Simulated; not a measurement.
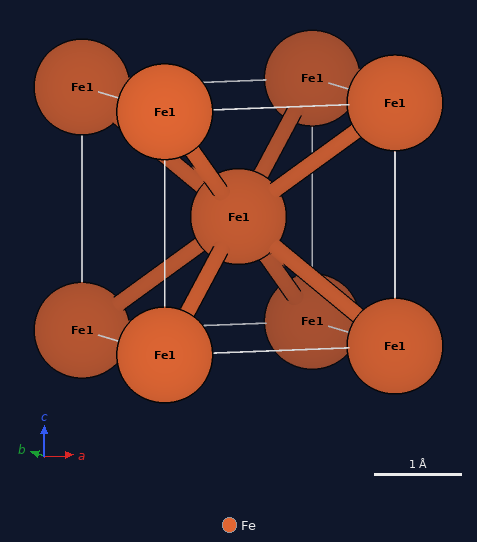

Fig. 1: The structure as given in the input (ball-and-stick view of the cell 2 times as large as that of the calculation, set on its symmetry axes, seen slightly off an axis; atoms are numbered from 1 in the order of the input). Near neighbours in the crystal (not all of them lie inside the picture): Fe has 8 Fe at 2.45 Å.

## Run report: Fe, single-point calculation

System: Fe (1 atom in the cell).
Method: DFT, r2SCAN, plane waves, PAW, spin-polarised.

The structure derives from a Materials Project entry. Figures and captions count atoms from 1; the log counts them from 0 in places.

The input:
```yaml
crystal:
  lattice:
    - [0.0, 2.0023015761, 2.0022852048]
    - [1.4158590048, 0.0, 2.0022852048]
    - [1.4158590048, 2.0023015761, 0.0]
  atoms:
    - { symbol: Fe, position: [0.0, 0.0, 0.0], spin: 2.52 }
kpoints:
  mp_grid: { grid: [20, 20, 20] }
hamiltonian:
  xc: r2scan
scf:
  occupations: { method: gaussian, width: 0.1 }
output:
  forces: true
  eigenvalues: true
  stress: true
magnetization:
  spin_polarized: true
```

Machine: 1 thread of Arm Neoverse V2, 24 GiB of memory available, shared host.

Launched with:
```bash
dft run input.yaml --threads 1 --pin off --max-ram 2560MiB --backend cpu --events-out ev --progress --plain --runs-dir out
```

What the program printed:
```
Warning: 40 symmetry operations that the atoms keep within the bar at which the run's group was sought (crystal.symmetry.tolerance 1.0e-5, or twice it) were not taken beside the 8 unitary ones that the detection took (of a slab, those that keep its plane). If the more symmetric cell is meant, write the vectors of crystal.lattice to more decimals, or, with the positions in fractional coordinates, give it by lengths and angles (which lays the cell in the standard orientation, to which the deck's other Cartesian keys then refer), with the lengths that are meant to be equal typed equal, the angles likewise, and each angle that the symmetry fixes typed at its exact value (of a frozen-density pass: in the run whose state it reads). The detection then takes those 40 too, where the atoms keep them as a group. The lattice (crystal.lattice as typed, or as saved on a frozen-density pass laid at its state's geometry) misses each of them by more than the tolerance, the farthest off changing a squared length by the fraction 3.6e-5. The run does not impose them: its cell is that one, or, where this deck is also told that its lattice was moved onto its group, that cell laid onto the operations that were taken. If the cell is strained on purpose, what lies past the tolerance is rightly left out.
Engine: dft, aarch64-unknown-linux-gnu
Pseudopotentials: kind: paw
Pseudopotential: Fe, paw, valence charge 16, recommended cutoff 500 eV (meta_gga), Fe.paw
Functional definition: r2SCAN
  parameter k0 = 0.174
  parameter k1 = 0.065
  parameter a1 = 4.9479
  exchange = r2scan_x(k0 = k0, k1 = k1, a1 = a1)
  correlation = r2scan_c
Crystal: 1 atoms, lattice volume = 11.353 Å³
Basis set: ecut = 500 eV, 321 PW (Γ), exchange–correlation on 96×72×72 points (64 copies of the dense FFT grid, shifted against one another)
Bands: 14, of which v1, the nominal top of the filled ones, is band 8 counted from 1 (7 counted from 0)
Symmetry: 8 space group operations
k-points: 1166 of 8000
Non-local potential: Fe, projectors of the file, l = 0: 3, l = 1: 2, l = 2: 3, l = 3: 1
PAW form: soft (Blöchl's): semilocal exchange-correlation on the pseudo side does not see the compensation charge
PAW frozen core: Fe, regenerated for the run's functional (the file was generated under x = pbe(κ = 0.804, μ = 0.2195149727645171), c = pbe(β = 0.06672455060314922))
PAW one-centre angular grid: Fe, 590 points (default); XC on 160 Gauss nodes
Initial density: superposition of atomic densities (chi_scale 0.1, normalization cell)
Starting moments: Σ|m| = 2.52 μB on 1 of 1 site
Initial wavefunctions: pseudopotential atomic-orbital guess
Functional: x = r2scan, c = r2scan; τ floored in thin density (d = 2e-4 eV/Å³)
SCF iter   1: F=—  HF=-4485.612976 eV  |F-HF|=—  |Δ(HF+E_count)|=         —  Δρ=1.02e-1 (↑3.68e-2 ↓1.02e-1)  dr2=1.36e0  dr2_τ=6.38e-3  dr2_m=1.42e-1  M=2.393 μB ∫|m|=2.466 μB  β_m=1.00  ethr=3.10e-3  ⟨swp⟩=4.8  Hψ=159421  notcnv=0
Mixer restart at iter 1: flushing history
preconditioner: auto → none  [metal: Δε(μ)=0.000 eV  Ē_g=15.422 eV  σ=0.100 eV  W_gap=0.00  n_scr=0 (ndim 8)  ℏωp=31.2 eV  f_vac=0.000  D(μ)=1.20/eV (n_scr^D=12)]
SCF iter   2: F=—  HF=-4485.219819 eV  |F-HF|=—  |Δ(HF+E_count)|=   3.93e-1  Δρ=3.96e-2 (↑3.96e-2 ↓2.02e-2)  dr2=2.82e-2  dr2_τ=4.80e-3  dr2_m=8.45e-2  M=2.444 μB ∫|m|=2.641 μB  β_m=1.00  ethr=3.10e-3  ⟨swp⟩=3.5  Hψ=82901  notcnv=0  defer=2931  κ⁻¹=1.0e0(r=1)
SCF iter   3: F=—  HF=-4485.496007 eV  |F-HF|=—  |Δ(HF+E_count)|=         —  Δρ=4.19e-2 (↑4.19e-2 ↓2.65e-2)  dr2=1.70e-2  dr2_τ=1.61e-3  dr2_m=1.17e-1  M=2.643 μB ∫|m|=2.886 μB  β_m=1.00  ethr=1.76e-4  ⟨swp⟩=2.4  Hψ=64217  notcnv=0  defer=2949
Mixer restart at iter 3: flushing history
SCF iter   4: F=—  HF=-4485.577911 eV  |F-HF|=—  |Δ(HF+E_count)|=   8.19e-2  Δρ=8.51e-3 (↑8.51e-3 ↓4.09e-3)  dr2=5.08e-3  dr2_τ=3.10e-4  dr2_m=1.29e-3  M=2.649 μB ∫|m|=2.919 μB  β_m=1.00  ethr=1.06e-4  ⟨swp⟩=2.5  Hψ=66422  notcnv=0  defer=2955  κ⁻¹=1.0e0(r=1)
SCF iter   5: F=—  HF=-4485.725673 eV  |F-HF|=—  |Δ(HF+E_count)|=   1.48e-1  Δρ=4.85e-3 (↑4.85e-3 ↓3.76e-3)  dr2=3.58e-3  dr2_τ=1.24e-4  dr2_m=5.99e-5  M=2.646 μB ∫|m|=2.931 μB  β_m=1.00  ethr=3.17e-5  ⟨swp⟩=2.0  Hψ=64207  notcnv=0  defer=2919  κ⁻¹=4.1e-3(r=2)
SCF iter   6: F=—  HF=-4485.839312 eV  |F-HF|=—  |Δ(HF+E_count)|=   1.14e-1  Δρ=2.85e-3 (↑2.47e-3 ↓2.85e-3)  dr2=1.71e-3  dr2_τ=5.62e-5  dr2_m=3.76e-5  M=2.639 μB ∫|m|=2.936 μB  β_m=1.00  ethr=2.23e-5  ⟨swp⟩=2.0  Hψ=62756  notcnv=0  defer=2925  κ⁻¹=1.9e-3(r=3)
SCF iter   7: F=—  HF=-4485.885162 eV  |F-HF|=—  |Δ(HF+E_count)|=   4.58e-2  Δρ=1.07e-3 (↑8.58e-4 ↓1.07e-3)  dr2=2.73e-4  dr2_τ=5.23e-6  dr2_m=5.78e-6  M=2.626 μB ∫|m|=2.935 μB  β_m=1.00  ethr=1.07e-5  ⟨swp⟩=2.0  Hψ=65637  notcnv=0  defer=2913  κ⁻¹=1.6e-4(r=4)
SCF iter   8: F=—  HF=-4485.884630 eV  |F-HF|=—  |Δ(HF+E_count)|=   5.32e-4  Δρ=6.20e-4 (↑3.37e-4 ↓6.20e-4)  dr2=6.87e-6  dr2_τ=2.33e-6  dr2_m=2.09e-5  M=2.623 μB ∫|m|=2.932 μB  β_m=1.00  ethr=1.71e-6  ⟨swp⟩=2.3  Hψ=50511  notcnv=0  defer=2913  κ⁻¹=8.5e-5(r=5)
SCF iter   9: F=—  HF=-4485.885361 eV  |F-HF|=—  |Δ(HF+E_count)|=   7.31e-4  Δρ=8.65e-5 (↑4.71e-5 ↓8.65e-5)  dr2=5.12e-7  dr2_τ=3.79e-8  dr2_m=9.88e-8  M=2.624 μB ∫|m|=2.932 μB  β_m=1.00  ethr=4.29e-8  ⟨swp⟩=3.0  Hψ=58413  notcnv=0  defer=2913  κ⁻¹=1.1e-5(r=6)
SCF iter  10: F=—  HF=-4485.885364 eV  |F-HF|=—  |Δ(HF+E_count)|=   3.79e-6  Δρ=5.13e-5 (↑4.73e-5 ↓5.13e-5)  dr2=1.84e-7  dr2_τ=6.91e-9  dr2_m=4.96e-8  M=2.624 μB ∫|m|=2.932 μB  β_m=1.00  ethr=3.20e-9  ⟨swp⟩=2.0  Hψ=51153  notcnv=0  defer=2913  κ⁻¹=5.0e-7(r=7)
SCF iter  11: F=—  HF=-4485.885375 eV  |F-HF|=—  |Δ(HF+E_count)|=   1.02e-5  Δρ=3.39e-5 (↑3.39e-5 ↓1.14e-5)  dr2=1.01e-7  dr2_τ=1.23e-9  dr2_m=1.98e-8  M=2.624 μB ∫|m|=2.932 μB  β_m=1.00  ethr=1.15e-9  ⟨swp⟩=2.1  Hψ=51883  notcnv=0  defer=2913  κ⁻¹=4.2e-8(r=8)
SCF iter  12: F=—  HF=-4485.885376 eV  |F-HF|=—  |Δ(HF+E_count)|=   1.20e-6  Δρ=8.38e-6 (↑8.38e-6 ↓3.92e-6)  dr2=2.31e-9  dr2_τ=1.14e-10  dr2_m=2.48e-9  M=2.624 μB ∫|m|=2.932 μB  β_m=1.00  ethr=6.31e-10  ⟨swp⟩=2.0  Hψ=51271  notcnv=0  defer=2913  κ⁻¹=1.6e-6(r=8)
SCF iter  13: F=-4485.885376 eV  HF=-4485.885376 eV  |F-HF|=4.80e-9  |Δ(HF+E_count)|=   6.41e-8  Δρ=1.01e-5 (↑5.36e-6 ↓1.01e-5)  dr2=1.63e-8  dr2_τ=5.41e-11  dr2_m=8.77e-10  M=2.624 μB ∫|m|=2.932 μB  ethr=1.44e-11  ⟨swp⟩=5.5  Hψ=131048  notcnv=0
SCF 1 converged in 13 iterations: F = -4485.885376 eV  dr2 = 1.63e-8
  greatest PAW one-centre occupation: 1.005 electrons in one spin orbital (limit 2), on the Fe atom at site 0 (counted from 0), in its partial waves of l = 1
```

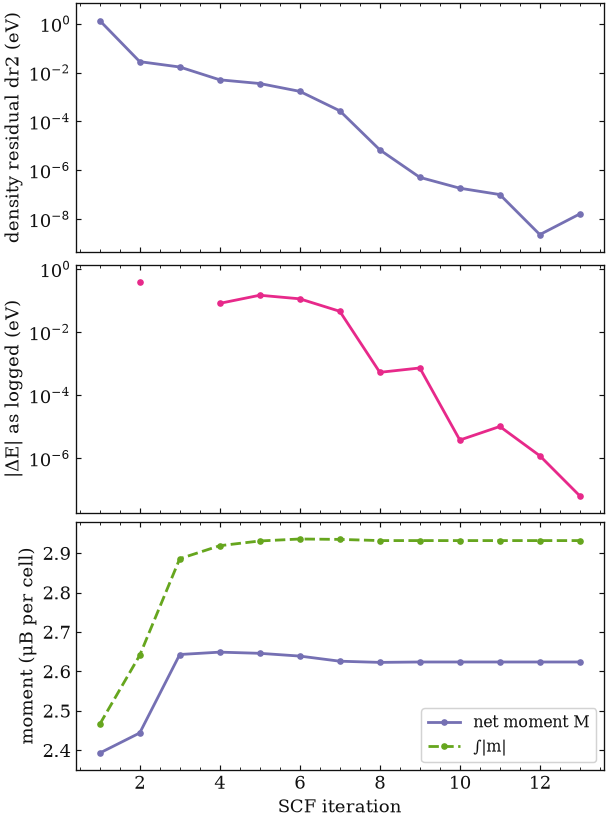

Fig. 2: Convergence of the self-consistent field: density residual dr2, size of the energy change and magnetic moment against the SCF iteration. The residual comes down, with one marked jump up, by a factor of about 7, at step 13. The net moment goes from 2.4 to 2.6 μB per cell.

```
this state was not tested for a lower state beside it, because the mixer in use, unlike msr1, does not test its closes by its own steps (another_mixer; see scf.mixing.algorithm and scf.lower_state_search)
SCF converged after 13 iterations
Magnetization: 2.6237 μB (9.3119 up, 6.6881 down)
Absolute magnetization: 2.9325 μB (∫|ρ↑−ρ↓|, with the PAW one-centre terms)
Spin contamination: 0.1158 ħ² per cell (⟨S²⟩ above its minimum at these occupations)
Per-site moments (μB) at R_I (Å): [(2.7696093355920226, 1.011576060592337)]
Free energy (F): -4485.885376 eV
Harris-Foulkes:  -4485.885376 eV  (|F-HF|=4.80e-9)
Internal energy: -4485.881801 eV  (E = F + TS)
E sigma→0 (E₀):  -4485.883589 eV
Entropy (-TS):   -0.003574 eV (-3.574 meV/atom)
Fermi energy:    18.462765 eV
--- Per-component energies (eV) ---
  E_band       = -232.846959
  E_kinetic    = 349.746965
  E_local      = -2066.426590  (includes V_loc(G=0)·N_el)
  E_nonlocal   = 223.007343
  E_hartree    = 869.387426
  E_xc         = -113.274532
  E_vxc        = -168.152602  (∫ρ·V_xc dr)
  E_paw        = -1379.243301  (= ΣΔE_a)
  E_vpaw       = -321.885213  (= ΣTr[D̂ρ^β])
  E_aug_tail   = 0.000265  (compensation charges beyond the density's cutoff)
  E_vtau       = 12.095516  (kinetic-family band-sum trace: ∫τ·v_τ [+ j·A + Jᵃ·Aᵃ] dr)
  E_ewald      = -2368.789902
  E_core_change = -0.289475  (= ΣΔE_core)
  E_smearing   = -0.003574  (= −TS)
  E_closure    = 0.000000  (closes the sum)
  Σ components = -4485.885376   (vs F -4485.885376, Δ=0.00e0)
--- Forces (eV/Å), atoms counted from 1 ---
  atom   1  Fe     0.00000000     0.00000000    -0.00000000
  max |Σ_I F_I| component: 3.08e-33 eV/Å
--- Stress (GPa, compression-positive) ---
        7.509702       0.000000       0.000000
        0.000000       7.510046       0.000000
        0.000000       0.000000       7.511993
  P = ⅓ Tr σ = 7.5106 GPa (75.106 kbar)
--- Band table (eV; the first three rows and the last of 2332) ---
  k-point 0 ↑: bands = ["-73.6182", "-38.0623", "-38.0622", "-38.0622", "9.7385", "15.4265", "15.4266", "15.4266", "16.7098", "16.7099", "43.7694", "43.7697", "43.7699", "49.4116"]
  k-point 1 ↑: bands = ["-73.6163", "-38.0725", "-38.0657", "-38.0622", "9.8462", "15.3988", "15.4261", "15.4829", "16.6815", "16.7120", "43.1133", "43.6417", "43.7079", "48.8891"]
  k-point 2 ↑: bands = ["-73.6108", "-38.1023", "-38.0756", "-38.0622", "10.1634", "15.3189", "15.4188", "15.6486", "16.6113", "16.7189", "41.4951", "43.1754", "43.5462", "48.1317"]
  k-point 1165 ↓: bands = ["-69.2589", "-34.2946", "-33.9509", "-33.7890", "14.7850", "17.3233", "18.4496", "20.9719", "21.4589", "22.0650", "28.0583", "37.1817", "40.4682", "43.4302"]
```

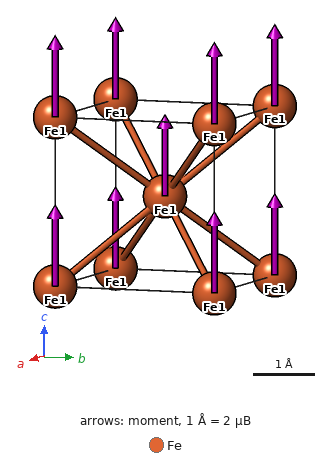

Fig. 3: Magnetic moments of the sites as pink arrows (ball-and-stick view of the cell 2 times as large as that of the calculation, set on its symmetry axes, seen slightly off an axis; atoms are numbered from 1 in the order of the input); small moments hardly show. The run is collinear, so the axis drawn is arbitrary. Site moments: Fe1 (2.77 μB). They are counted near the atoms and needn't add up to the moment of the cell.

Key numbers:

| quantity | value |
| --- | --- |
| outcome | converged |
| space group (tolerance 0.01 Å) | Im-3m (229) |
| electrons treated | 16 |
| free energy | −4485.8854 eV |
| Fermi energy | 18.463 eV |
| gap on the k-point mesh | none (metallic) |
| net moment of the cell | 2.62 μB |
| integrated absolute moment | 2.93 μB |
| pressure | 7.51 GPa |
| largest force (length of the vector) | under 0.001 eV/Å |
| wall time | 74 s |
| peak memory | 0.7 GiB |

Settings chosen away from the usual ones: hamiltonian.xc set to r2scan (from pbe); basis.ecutwfc removed. The program warns: near-symmetries of the structure were not used; the state was not tested for a lower one. The cell is under a pressure of 7.5 GPa at this level, so it is not at its equilibrium volume.
